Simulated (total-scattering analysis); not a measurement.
# Chemical order in liquid RbBr

Liquid RbBr at 1600 K, in a periodic box of 900 atoms; classical molecular dynamics, Lennard-Jones and Coulomb ion parameters for SPC/E (Joung and Cheatham, J. Phys. Chem. B 112, 9020 (2008)), full charges. The density is 1.83 g/cm³. All curves are averages over 8.4 ps. How it was made: 900 atoms placed at random at 2.89 g/cm³, melted at 1800 K for 8 ps, cooled at 200 K/ps. Whether it lies above its melting point isn't tested.

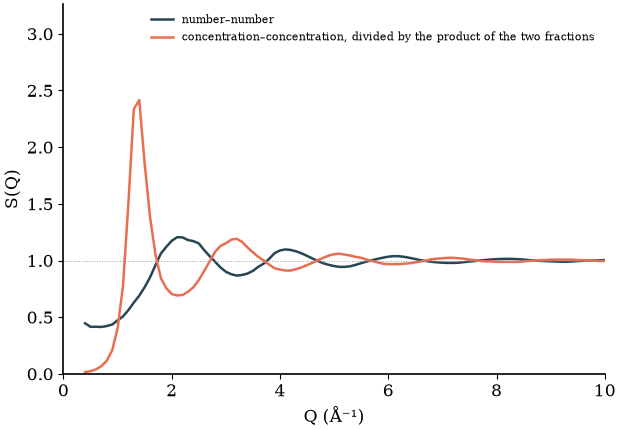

The number–number function only asks where atoms sit, not which kind they are. It is highest at 2.14 Å⁻¹. The concentration function asks how Rb and Br are spread over those places. Its peak of 2.5 at 1.36 Å⁻¹ means that they alternate, in waves of 2π/1.36 = 4.6 Å (like atoms, both kinds taken together, are mostly 5.4 Å apart). In a random mix it would be 1 at every Q.

Values given without a source come from calculations.

Run time: 36 s on 1 thread of Arm Neoverse V2, shared host (LAMMPS, dynamics of 13141 steps in all, RbBr, 900 atoms).
